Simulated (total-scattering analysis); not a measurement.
# Heat capacity and thermal expansion of the corundum-type solid solution (Al₀.₅₆,Fe₀.₄₄)₂O₃

720 atoms of the corundum-type solid solution (Al₀.₅₆,Fe₀.₄₄)₂O₃ were heated step by step at zero pressure. The method: classical molecular dynamics, Morse and Coulomb pair potential with partial charges (Pedone, Malavasi, Menziani, Cormack and Segre, J. Phys. Chem. B 110, 11780 (2006)). Each point is an average over 5.2 ps; the energy holds the mean potential energy and 3/2 kT of motion. The run at 3350 K is left out, neither a sound crystal nor a full liquid.

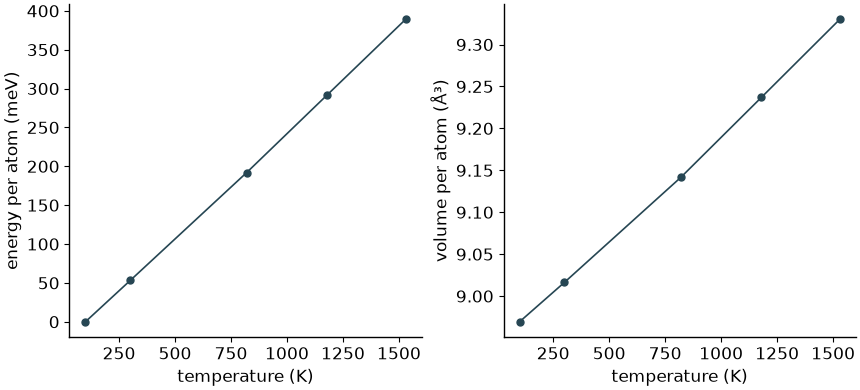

In the crystal the energy rises in a nearly straight line. Up to 820 K its slope is 3.09 k per atom (k is Boltzmann's constant). Classical mechanics gives 3 k for atoms on harmonic springs, half in motion and half in the springs: the rule of Dulong and Petit. Quantum effects, which this run leaves out, would lower it at low temperature. The volume per atom grows with it. A straight line up to 820 K means a linear expansion coefficient of 8.8 × 10⁻⁶ per K (a third of the relative slope of the volume). That is this potential's value, not a measured one. None of the runs shown melted in its few picoseconds. A small perfect crystal without a surface can be heated well beyond its melting point before it melts.

Values given without a source come from calculations.

Cost of the run (LAMMPS, dynamics of 58056 steps in all, Al9Fe7O24, 720 atoms): 4.2 min of wall time on 1 thread of Arm Neoverse V1, shared host.
